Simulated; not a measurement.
# How far exchange reaches in FeO

FeO (space group R3̄m, No. 166), with a = 3.038 Å and c = 7.559 Å. The couplings belong to the antiferromagnetic state, computed with PBEsol+U (a plane-wave cutoff of 420 eV and 6 × 12 × 12 k-points for the magnetic cell of 4 atoms), with U = 4.5 eV on Fe d; the moments are 3.43 μB on Fe, counted near the atoms alone. They come from small turns of the moments, whose directions were held while everything else could respond. Energies follow E = −Σ J(ij) e(i)·e(j) over all i ≠ j (each pair enters twice) with unit vectors e; J > 0 favours parallel moments.

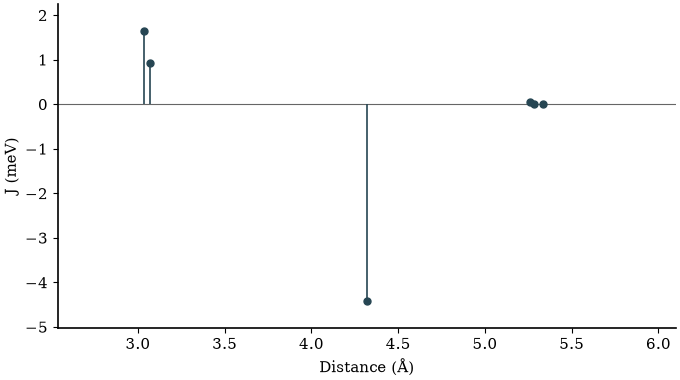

The couplings that matter, and how the neighbours point in this state:

```
distance (Å)  parallel neighbours  antiparallel neighbours  J (meV)
        3.04                    6                        0     1.64
        3.07                    0                        6     0.94
        4.32                    0                        6    −4.41
        6.08                    6                        0    −0.11
        6.14                    6                        0    −0.09
```

## Exercises

1. Which pairs couple most strongly, and how do they want to align?
2. Add up the couplings of one atom, with a plus sign for parallel and a minus sign for antiparallel neighbours. Which ordering temperature does mean-field theory give?

## Answers

1. The strongest coupling, −4.41 meV, joins Fe–Fe pairs 4.32 Å apart (6 neighbours) and favours antiparallel moments.
2. The sum is 29.5 meV. Mean-field theory for classical spins gives T = 2 × 29.5 meV / (3 k_B) = 228 K. Couplings too weak for the table change this by about two percent, and fluctuations bring the real transition of such a model lower.

As a check, the couplings were set against total energies of other collinear orders: the costliest of the three lies 60.3 meV a magnetic atom above this state in self-consistent runs, and 62.3 meV by the couplings. Whether the real crystal orders in this way isn't compared here.

What the underlying runs cost (PBEsol+U, spin-polarised, FeO, cutoff 420 eV), all on 4 threads of Intel Xeon 6975P-C (Granite Rapids), shared host:

| run | atoms | k-mesh | wall time |
| --- | --- | --- | --- |
| SCF | 2 | 12×12×12 | 23 s |
| SCF | 4 | 12×6×12 | 16 s |
| SCF | 4 | 12×12×6 | 11 s |
| SCF, exchange couplings and bands, from a saved state | 4 | 6×12×12 | 4.5 min |

Each time is that of one step. Some steps read the files of earlier runs, which need not all be listed here.
